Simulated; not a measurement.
## Single-point calculation of FeCo₃

System: FeCo₃ (4 atoms in the cell).
Method: DFT PBEsol, scalar-relativistic, plane waves, PAW, spin-polarised.

The structure derives from a Materials Project entry. Figures and captions count atoms from 1; the log counts them from 0 in places.

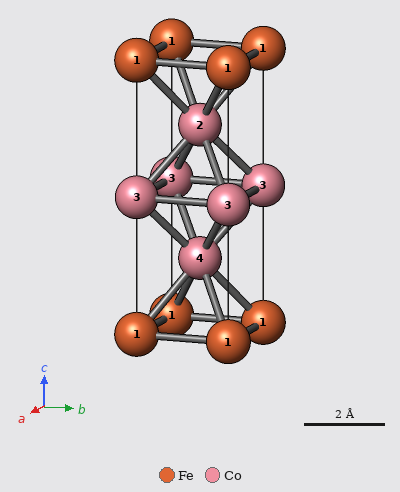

*The structure as given in the input (ball-and-stick view of the cell of the calculation, seen slightly off an axis; atoms are numbered from 1 in the order of the input).*

Near neighbours in the crystal (not all of them lie inside the picture): Fe has 8 Co at 2.50 Å and 4 Fe at 2.46 Å; Co has 8 Co at 2.44 to 2.46 Å and 4 Fe at 2.50 Å; Co has 12 Co at 2.44 to 2.46 Å.

**Key numbers**

- outcome: converged
- space group (tolerance 0.01 Å): P4/mmm (123)
- electrons treated: 67
- free energy: −19727.7077 eV
- Fermi energy: 19.298 eV
- gap on the k-point mesh: none (metallic)
- net moment of the cell: 7.22 μB
- integrated absolute moment: 7.67 μB
- pressure: −0.03 GPa
- largest force (length of the vector): 0.005 eV/Å
- hardware: 1 thread of Intel Xeon (Sapphire Rapids), 32 GiB of memory available, shared host
- wall time: 2 min
- peak memory: 1.1 GiB

**The input**
```yaml
crystal:
  lattice:
    - [2.459078752, 0.0, 0.0]
    - [0.0, 2.459078752, 0.0]
    - [0.0, 0.0, 7.0253731876]
  atoms:
    - { symbol: Fe, position: [0.0, 0.0, 0.0], spin: 2.67 }
    - { symbol: Co, position: [0.5, 0.5, 0.743390032], spin: 1.82 }
    - { symbol: Co, position: [0.0, 0.0, 0.5], spin: 1.88 }
    - { symbol: Co, position: [0.5, 0.5, 0.256609968], spin: 1.82 }
basis:
  ecutwfc: 420
kpoints:
  mp_grid: { grid: [20, 20, 8] }
hamiltonian:
  xc: pbesol
scf:
  occupations: { method: gaussian, width: 0.15 }
output:
  forces: true
  stress: true
  eigenvalues: true
  populations: true
  write_density: true
  write_potential: true
  elf: true
  volumetric_format: npy
magnetization:
  spin_polarized: true
```

Run as:
```bash
dft run input.yaml --threads 1 --pin off --max-ram 2560MiB --backend cpu --events-out ev --progress --plain --runs-dir out
```

**What the program printed**
```
Engine: dft, x86_64-unknown-linux-gnu
Pseudopotentials: kind: paw
Pseudopotential: Fe, paw, valence charge 16, recommended cutoff 420 eV (normal), Fe.paw
Pseudopotential: Co, paw, valence charge 17, recommended cutoff 420 eV (normal), Co.paw
Functional definition: PBEsol
  exchange = pbesol_x
  correlation = pbesol_c
Crystal: 4 atoms, lattice volume = 42.483 Å³
Basis set: ecut = 420 eV, 807 PW (Γ), exchange–correlation on 36×36×96 points (8 copies of the dense FFT grid, shifted against one another)
Bands: 46, of which v1, the nominal top of the filled ones, is band 34 counted from 1 (33 counted from 0)
Symmetry: 16 space group operations
Space group: P4/mmm (ITA 123), of the structure as read, at distance tolerance 3.5e-5 Å
Magnetic group: BNS 123.339 (UNI 999), of the structure as read, at distance tolerance 3.5e-5 Å
k-points: 330 of 3200
Non-local potential: Fe, projectors of the file, l = 0: 3, l = 1: 2, l = 2: 3, l = 3: 1
Non-local potential: Co, projectors of the file, l = 0: 3, l = 1: 2, l = 2: 3, l = 3: 1
PAW form: soft (Blöchl's): semilocal exchange-correlation on the pseudo side does not see the compensation charge
PAW frozen core: Fe, regenerated for the run's functional, and the local potential with it (the file was generated under x = pbe(κ = 0.804, μ = 0.2195149727645171), c = pbe(β = 0.06672455060314922))
PAW frozen core: Co, regenerated for the run's functional, and the local potential with it (the file was generated under x = pbe(κ = 0.804, μ = 0.2195149727645171), c = pbe(β = 0.06672455060314922))
PAW one-centre angular grid: Fe, 590 points (default); XC on 64 Gauss nodes
PAW one-centre angular grid: Co, 590 points (default); XC on 64 Gauss nodes
Initial density: superposition of atomic densities (chi_scale 0.1, normalization cell)
Starting moments: Σ|m| = 8.19 μB on 4 of 4 sites
Initial wavefunctions: pseudopotential atomic-orbital guess
Functional: x = pbesol(κ = 0.804, μ = 0.12345679012345678), c = pbesol(β = 0.046)
SCF iter   1: F=—  HF=-19727.419479 eV  |F-HF|=—  |Δ(HF+E_count)|=         —  Δρ=9.34e-2 (↑9.34e-2 ↓8.44e-2)  dr2=6.93e0  dr2_m=3.91e-1  M=6.724 μB ∫|m|=6.895 μB  β_m=0.30  ethr=3.10e-3  ⟨swp⟩=5.3  Hψ=96200  notcnv=0  defer=679
Mixer restart at iter 1: flushing history
preconditioner: auto → Kerker (q_TF=auto, 2.944 Å⁻¹)  [metal: Δε(μ)=0.001 eV  Ē_g=9.114 eV  σ=0.150 eV  W_gap=0.00  n_scr=18 (ndim 8)  ℏωp=33.7 eV  f_vac=0.000  D(μ)=6.37/eV (n_scr^D=102)]
spin=Collinear: Kerker preconditioning applied to the charge; magnetization (m = ρ↑ − ρ↓) channel mixes plain (no charge-response kernel on spin).
SCF iter   2: F=—  HF=-19725.001085 eV  |F-HF|=—  |Δ(HF+E_count)|=    2.42e0  Δρ=4.69e-2 (↑1.59e-2 ↓4.69e-2)  dr2=4.99e-1  dr2_m=3.24e-1  M=7.484 μB ∫|m|=7.718 μB  β_m=0.34  ethr=3.10e-3  ⟨swp⟩=2.2  Hψ=51110  notcnv=0  defer=2988
SCF iter   3: F=—  HF=-19725.976937 eV  |F-HF|=—  |Δ(HF+E_count)|=   9.76e-1  Δρ=2.34e-2 (↑2.34e-2 ↓2.04e-2)  dr2=3.56e-2  dr2_m=1.63e-1  M=7.489 μB ∫|m|=7.787 μB  β_m=0.56  ethr=7.45e-4  ⟨swp⟩=1.6  Hψ=34238  notcnv=0  defer=2988
SCF iter   4: F=—  HF=-19727.221957 eV  |F-HF|=—  |Δ(HF+E_count)|=    1.25e0  Δρ=2.22e-2 (↑2.22e-2 ↓9.84e-3)  dr2=1.37e-1  dr2_m=5.45e-2  M=7.372 μB ∫|m|=7.745 μB  β_m=0.78  ethr=5.32e-5  ⟨swp⟩=2.0  Hψ=57774  notcnv=0  defer=2986
SCF iter   5: F=—  HF=-19727.686600 eV  |F-HF|=—  |Δ(HF+E_count)|=   4.65e-1  Δρ=1.58e-2 (↑1.58e-2 ↓3.22e-3)  dr2=6.97e-2  dr2_m=2.45e-2  M=7.286 μB ∫|m|=7.715 μB  β_m=0.65  ethr=5.32e-5  ⟨swp⟩=2.0  Hψ=57926  notcnv=0  defer=2990
SCF iter   6: F=—  HF=-19727.702629 eV  |F-HF|=—  |Δ(HF+E_count)|=   1.60e-2  Δρ=7.48e-3 (↑7.48e-3 ↓2.15e-3)  dr2=1.85e-2  dr2_m=6.58e-3  M=7.233 μB ∫|m|=7.671 μB  β_m=0.74  ethr=5.32e-5  ⟨swp⟩=2.0  Hψ=53663  notcnv=0  defer=3014
SCF iter   7: F=—  HF=-19727.707143 eV  |F-HF|=—  |Δ(HF+E_count)|=   4.51e-3  Δρ=1.93e-3 (↑1.93e-3 ↓1.36e-3)  dr2=1.44e-3  dr2_m=6.99e-4  M=7.224 μB ∫|m|=7.673 μB  β_m=0.87  ethr=2.76e-5  ⟨swp⟩=2.1  Hψ=39857  notcnv=0  defer=2997
SCF iter   8: F=—  HF=-19727.707778 eV  |F-HF|=—  |Δ(HF+E_count)|=   6.35e-4  Δρ=1.26e-3 (↑1.26e-3 ↓7.56e-4)  dr2=1.33e-3  dr2_m=5.44e-5  M=7.224 μB ∫|m|=7.677 μB  β_m=0.82  ethr=2.15e-6  ⟨swp⟩=2.1  Hψ=40443  notcnv=0  defer=2995
SCF iter   9: F=—  HF=-19727.707668 eV  |F-HF|=—  |Δ(HF+E_count)|=   1.09e-4  Δρ=6.85e-4 (↑6.44e-4 ↓6.85e-4)  dr2=3.99e-4  dr2_m=1.77e-5  M=7.221 μB ∫|m|=7.674 μB  β_m=0.71  ethr=1.98e-6  ⟨swp⟩=2.0  Hψ=40014  notcnv=0  defer=2989
SCF iter  10: F=—  HF=-19727.707646 eV  |F-HF|=—  |Δ(HF+E_count)|=   2.25e-5  Δρ=2.19e-4 (↑2.19e-4 ↓2.16e-4)  dr2=4.53e-5  dr2_m=1.46e-6  M=7.217 μB ∫|m|=7.671 μB  β_m=0.86  ethr=5.95e-7  ⟨swp⟩=2.0  Hψ=44004  notcnv=0  defer=2978
SCF iter  11: F=—  HF=-19727.707660 eV  |F-HF|=—  |Δ(HF+E_count)|=   1.39e-5  Δρ=1.50e-4 (↑7.82e-5 ↓1.50e-4)  dr2=1.97e-5  dr2_m=8.50e-7  M=7.218 μB ∫|m|=7.672 μB  β_m=0.93  ethr=6.76e-8  ⟨swp⟩=2.0  Hψ=40240  notcnv=0  defer=2980
SCF iter  12: F=—  HF=-19727.707660 eV  |F-HF|=—  |Δ(HF+E_count)|=   3.13e-7  Δρ=3.68e-5 (↑1.67e-5 ↓3.68e-5)  dr2=6.70e-7  dr2_m=7.74e-8  M=7.218 μB ∫|m|=7.672 μB  β_m=0.86  ethr=2.94e-8  ⟨swp⟩=2.1  Hψ=38147  notcnv=0  defer=2980
SCF iter  13: F=—  HF=-19727.707660 eV  |F-HF|=—  |Δ(HF+E_count)|=   8.24e-8  Δρ=1.34e-5 (↑1.34e-5 ↓9.60e-6)  dr2=8.73e-8  dr2_m=2.40e-8  M=7.219 μB ∫|m|=7.673 μB  β_m=0.93  ethr=1.00e-9  ⟨swp⟩=2.0  Hψ=41712  notcnv=0  defer=2980
SCF iter  14: F=—  HF=-19727.707660 eV  |F-HF|=—  |Δ(HF+E_count)|=   1.92e-9  Δρ=1.08e-5 (↑9.05e-6 ↓1.08e-5)  dr2=9.41e-8  dr2_m=9.12e-9  M=7.218 μB ∫|m|=7.672 μB  β_m=0.77  ethr=1.30e-10  ⟨swp⟩=2.0  Hψ=43930  notcnv=0  defer=2980
SCF iter  15: F=—  HF=-19727.707660 eV  |F-HF|=—  |Δ(HF+E_count)|=   5.69e-9  Δρ=8.38e-6 (↑3.51e-6 ↓8.38e-6)  dr2=3.94e-8  dr2_m=4.00e-9  M=7.219 μB ∫|m|=7.673 μB  β_m=0.88  ethr=1.30e-10  ⟨swp⟩=1.4  Hψ=31064  notcnv=0  defer=2980
SCF iter  16: F=-19727.707660 eV  HF=-19727.707660 eV  |F-HF|=1.70e-8  |Δ(HF+E_count)|=   1.27e-9  Δρ=4.73e-6 (↑1.71e-6 ↓4.73e-6)  dr2=1.65e-8  dr2_m=9.39e-10  M=7.219 μB ∫|m|=7.673 μB  ethr=5.88e-11  ⟨swp⟩=10.2  Hψ=187008  notcnv=0
SCF 1 converged in 16 iterations: F = -19727.707660 eV  dr2 = 1.65e-8
  greatest PAW one-centre occupation: 1.002 electrons in one spin orbital (limit 2), on the Fe atom at site 0 (counted from 0), in its partial waves of l = 1
```

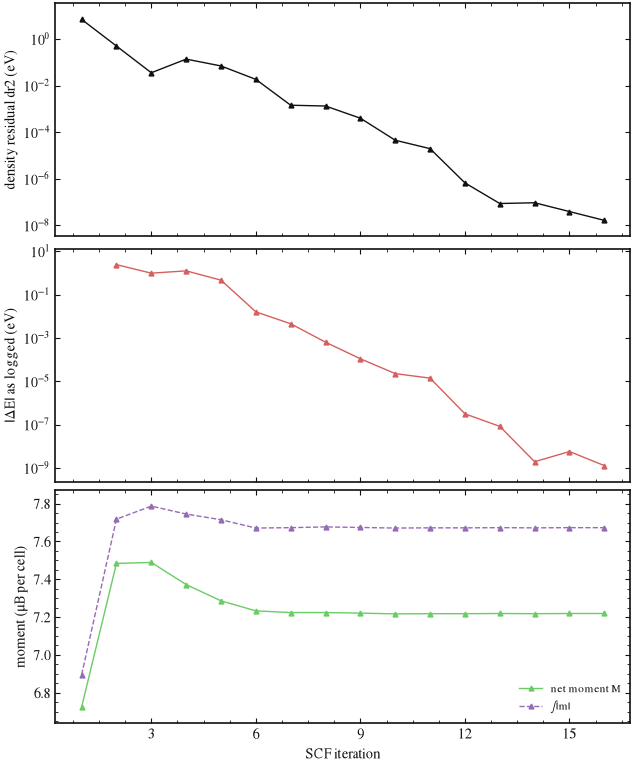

*Convergence of the self-consistent field: density residual dr2, size of the energy change and magnetic moment against the SCF iteration.*

The residual comes down, with one marked jump up, by a factor of about 4, at step 4. The net moment goes from 6.7 to 7.2 μB per cell.

```
SCF converged after 16 iterations
Magnetization: 7.2185 μB (37.1093 up, 29.8907 down)
Absolute magnetization: 7.6742 μB (∫|ρ↑−ρ↓|, with the PAW one-centre terms)
Spin contamination: 0.1004 ħ² per cell (⟨S²⟩ above its minimum at these occupations)
Per-site moments (μB) at R_I (Å): [(2.418165064646307, 1.0143699851999999), (1.6462551306832425, 1.0059683445465921), (1.6990360988134863, 1.0059683445465921), (1.6462551306832425, 1.0059683445465921)]
Free energy (F): -19727.707660 eV
Harris-Foulkes:  -19727.707660 eV  (|F-HF|=1.70e-8)
Internal energy: -19727.658803 eV  (E = F + TS)
E sigma→0 (E₀):  -19727.683232 eV
Entropy (-TS):   -0.048856 eV (-12.214 meV/atom)
Fermi energy:    19.298089 eV
--- Per-component energies (eV) ---
  E_band       = -900.621532
  E_kinetic    = 1715.783922
  E_local      = -10440.435592  (includes V_loc(G=0)·N_el)
  E_nonlocal   = 1587.086328
  E_hartree    = 4381.356281
  E_xc         = -591.767125
  E_vxc        = -766.831750  (∫ρ·V_xc dr)
  E_paw        = -5783.021875  (= ΣΔE_a)
  E_vpaw       = -1758.935674  (= ΣTr[D̂ρ^β])
  E_aug_tail   = 0.001077  (compensation charges beyond the density's cutoff)
  E_ewald      = -10597.406278
  E_core_change = 0.744459  (= ΣΔE_core)
  E_smearing   = -0.048856  (= −TS)
  E_closure    = -0.000000  (closes the sum)
  Σ components = -19727.707660   (vs F -19727.707660, Δ=0.00e0)
--- Forces (eV/Å), atoms counted from 1 ---
  atom   1  Fe    -0.00000000     0.00000000     0.00000000
  atom   2  Co     0.00000000     0.00000000     0.00465899
  atom   3  Co    -0.00000000     0.00000000     0.00000000
  atom   4  Co     0.00000000     0.00000000    -0.00465899
  max |Σ_I F_I| component: 8.67e-19 eV/Å
--- Stress (GPa, compression-positive) ---
       -0.048067       0.000000       0.000000
        0.000000      -0.048067       0.000000
        0.000000       0.000000       0.003070
  P = ⅓ Tr σ = -0.0310 GPa (-0.310 kbar)
--- Band table (eV; the first three rows and the last of 660) ---
  k-point 0 ↑: bands = ["-76.5696", "-76.4221", "-76.4148", "-68.6259", "-40.0489", "-39.8617", "-39.8617", "-39.8021", "-39.7332", "-39.7235", "-39.7235", "-39.7035", "-39.7035", "-34.8327", "-34.6291", "-34.6291", "10.0459", "12.8902", "12.9122", "13.8344", "14.5250", "15.5221", "15.5396", "16.6119", "16.6416", "16.6416", "17.0629", "17.0914", "17.6529", "17.6529", "17.7389", "17.7389", "17.7537", "17.7623", "18.1807", "18.3082", "18.7080", "19.0676", "19.0676", "21.6433", "29.0625", "34.4168", "34.4168", "38.9157", "38.9208", "38.9208"]
  k-point 1 ↑: bands = ["-76.5696", "-76.4222", "-76.4148", "-68.6259", "-40.0489", "-39.8617", "-39.8617", "-39.8023", "-39.7329", "-39.7236", "-39.7236", "-39.7034", "-39.7034", "-34.8327", "-34.6291", "-34.6291", "10.0978", "12.3651", "13.3656", "13.8467", "14.5413", "15.3360", "15.7313", "16.5899", "16.6569", "16.6569", "17.0833", "17.2251", "17.4777", "17.4777", "17.7329", "17.7669", "17.9283", "17.9283", "18.1503", "18.3401", "18.7021", "19.0367", "19.0367", "21.3826", "29.3981", "34.4997", "34.4997", "37.5654", "38.0361", "38.0361"]
  k-point 2 ↑: bands = ["-76.5696", "-76.4222", "-76.4147", "-68.6259", "-40.0488", "-39.8617", "-39.8617", "-39.8030", "-39.7324", "-39.7237", "-39.7237", "-39.7033", "-39.7033", "-34.8327", "-34.6291", "-34.6291", "10.2515", "11.8254", "13.6865", "13.8831", "14.5886", "15.1563", "15.9287", "16.5248", "16.7011", "16.7011", "17.1785", "17.2888", "17.2888", "17.5878", "17.6737", "17.7791", "18.0987", "18.1592", "18.1592", "18.3957", "18.6858", "18.9469", "18.9469", "20.7213", "30.2851", "34.7435", "34.7435", "36.0360", "37.1655", "37.1655"]
  k-point 329 ↓: bands = ["-74.4582", "-74.3799", "-74.3799", "-65.7416", "-38.0800", "-38.0800", "-37.9492", "-37.9492", "-37.9194", "-37.8879", "-37.8879", "-37.8265", "-37.8254", "-32.1766", "-32.1766", "-31.9703", "15.3509", "15.4496", "15.6372", "15.8937", "16.0356", "16.0356", "16.3960", "16.3960", "18.9406", "18.9406", "19.1156", "19.1156", "20.1220", "20.1417", "20.2932", "20.7290", "20.7879", "20.7884", "21.0222", "21.9372", "24.5600", "24.5600", "24.7397", "24.7397", "30.2319", "30.2725", "30.6226", "30.7645", "31.8430", "31.8430"]
--- Löwdin populations: 4 sites ---
  site symbol       q [e]    m [muB]
     0     Fe     15.7922     2.4784
     1     Co     16.7679     1.6410
     2     Co     16.7749     1.6880
     3     Co     16.7679     1.6410
  spilling = 0.013389 (of n_electrons = 67.000000)
```

**File populations.tsv**
```
# site	symbol	l	j	q_up	q_dn
# orbitals = lowdin
# n_electrons = 67.000000
# spilling = 0.013389
0	Fe	0_3S	-	0.992758	0.993089
0	Fe	0_4S	-	0.453107	0.476109
0	Fe	1_3P	-	2.998414	2.997940
0	Fe	2_3D	-	4.691031	2.189740
1	Co	0_3S	-	0.993066	0.993263
1	Co	0_4S	-	0.453950	0.490908
1	Co	1_3P	-	2.998699	2.998390
1	Co	2_3D	-	4.758759	3.080900
2	Co	0_3S	-	0.992915	0.993240
2	Co	0_4S	-	0.463160	0.495022
2	Co	1_3P	-	2.998669	2.998491
2	Co	2_3D	-	4.776689	3.056665
3	Co	0_3S	-	0.993066	0.993263
3	Co	0_4S	-	0.453950	0.490908
3	Co	1_3P	-	2.998699	2.998390
3	Co	2_3D	-	4.758759	3.080900
```

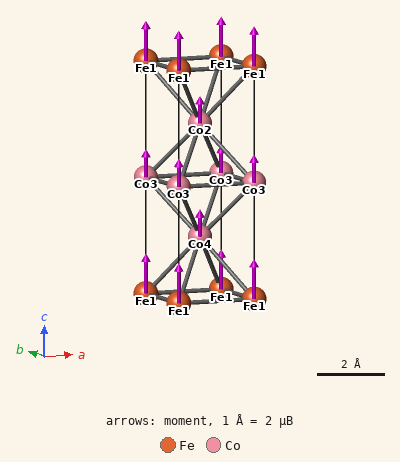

*Magnetic moments of the sites as pink arrows (ball-and-stick view of the cell of the calculation, seen slightly off an axis; atoms are numbered from 1 in the order of the input); small moments hardly show. The run is collinear, so the axis drawn is arbitrary.*

Site moments: Fe1 (2.42 μB); Co3 (1.70 μB); Co2, Co4 (1.65 μB). They are counted near the atoms and needn't add up to the moment of the cell.

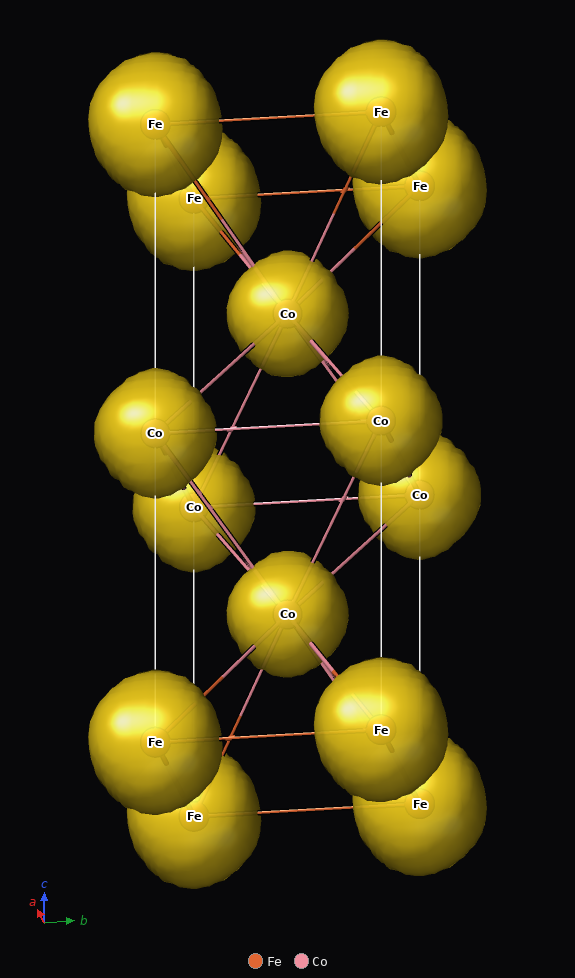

*Isosurfaces of the spin density (up minus down) at +0.3 (yellow) and −0.3 e/Å³ (cyan), seen at an oblique angle. Sticks mark near contacts. The outline is the cell set on symmetry axes.*

The cell of the calculation (4 atoms) carries 7.2 μB net. Only one sign reaches the isovalue. Core electrons are frozen (PAW), so the fields are smoothed inside the atomic spheres.

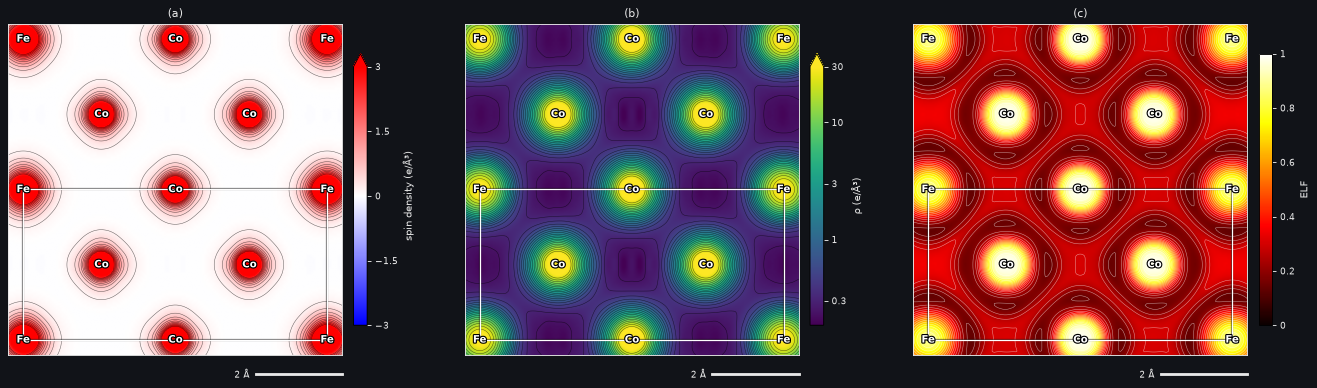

*(a) spin density; (b) valence pseudo-density; (c) ELF on the (110) plane of the conventional cell.*

Atoms in the plane: Fe and Co. Co–Co (2.44 Å): the density is about 0.37 e/Å³ at the midpoint; the ELF is about 0.25 at the midpoint; no localised pair between them. Fe–Co (2.50 Å): ρ at the midpoint is about 0.34 e/Å³; the ELF is about 0.25 at the midpoint (no localised pair between them). Away from the nuclei the density in this plane falls to 0.19 e/Å³ at its lowest. The strong features right at Fe and Co lie inside the PAW spheres (semicore, d or f shells) and say nothing about bonding. The cell of the calculation (4 atoms) carries 7.2 μB net.

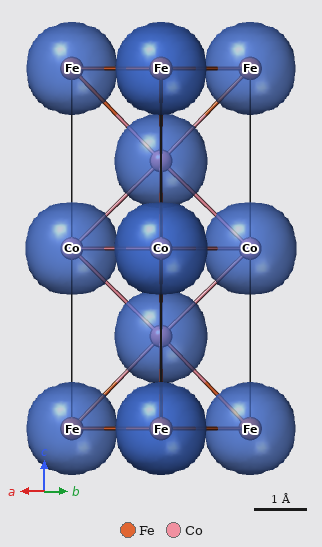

*Isosurface of the valence charge density (pseudo) at 0.6 e/Å³ (blue), seen along [110]. Sticks mark near contacts. The outline is the cell set on symmetry axes.*

At this value the density breaks into separate islands; it holds about 85 % of the electrons treated as valence (semicore included). It is pinched off along the Co–Co (2.44 Å), Fe–Fe (2.46 Å) and Fe–Co (2.50 Å) contacts. On the grid the lowest density along these lines, outside the cores, is 0.37 e/Å³ (Co–Co, 2.44 Å), 0.37 e/Å³ (Fe–Fe, 2.46 Å) and 0.34 e/Å³ (Fe–Co, 2.50 Å).
